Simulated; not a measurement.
# Zone-centre vibrations of BN

BN in the hexagonal space group P6₃mc, a = 2.541 Å and c = 4.203 Å. Zone-centre modes computed with PBE+D3(BJ) by linear response (a plane-wave cutoff of 420 eV and 12 × 12 × 8 k-points), at the computed lattice constants. Each line is drawn with a width of 8 cm⁻¹, chosen for the plot; the lines are those of transverse modes, and the longitudinal ones of polar modes lie higher.

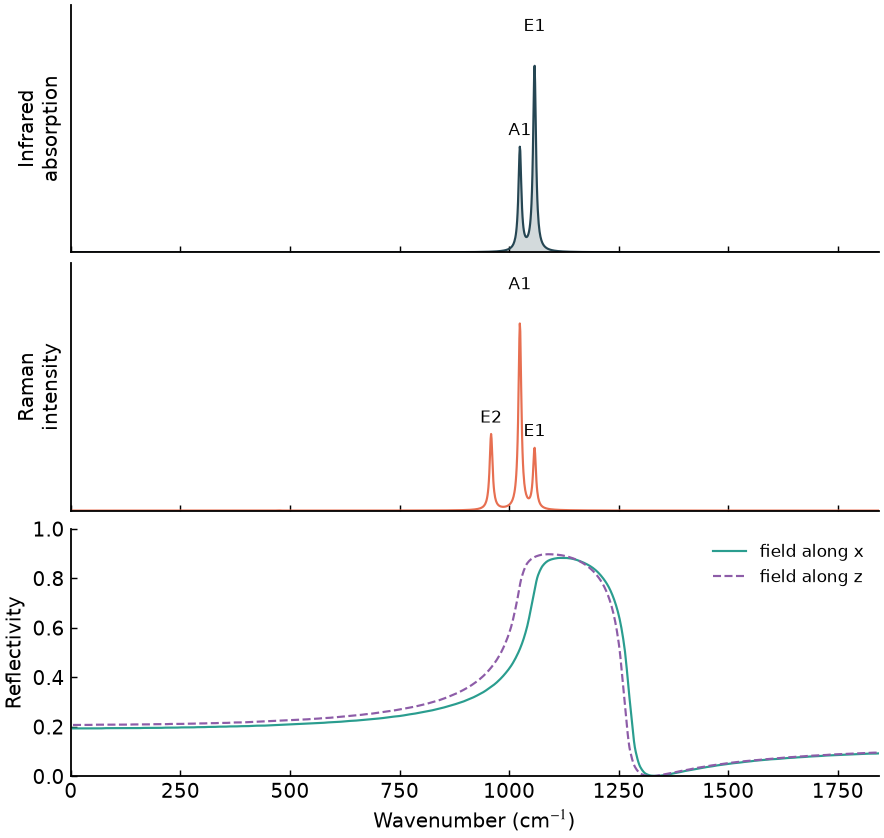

The primitive cell has four atoms, so there are 9 optical modes at the zone centre; they fall on six frequencies. In the infrared spectrum the E1 mode at 1058.0 cm⁻¹ is the strongest. In the Raman spectrum the A1 mode at 1024.6 cm⁻¹ stands out. The crystal lacks a centre of inversion, which lets modes appear in both spectra: 1025 and 1058 cm⁻¹. The modes at 970 and 1121 cm⁻¹ have next to no strength in either spectrum. With the field along x more than 80 % of the light is reflected from about 1065 to 1215 cm⁻¹: the reststrahlen band. The reflectivity treats each mode as an oscillator whose damping is assumed to be 2 % of its frequency.

Run time: 55 s on 4 threads of Intel Xeon Platinum 8375C at 2.90GHz (Ice Lake), shared host (DFPT phonons and Raman tensors, PBE+D3(BJ), BN, 4 atoms, k-mesh 12×12×8, cutoff 420 eV).
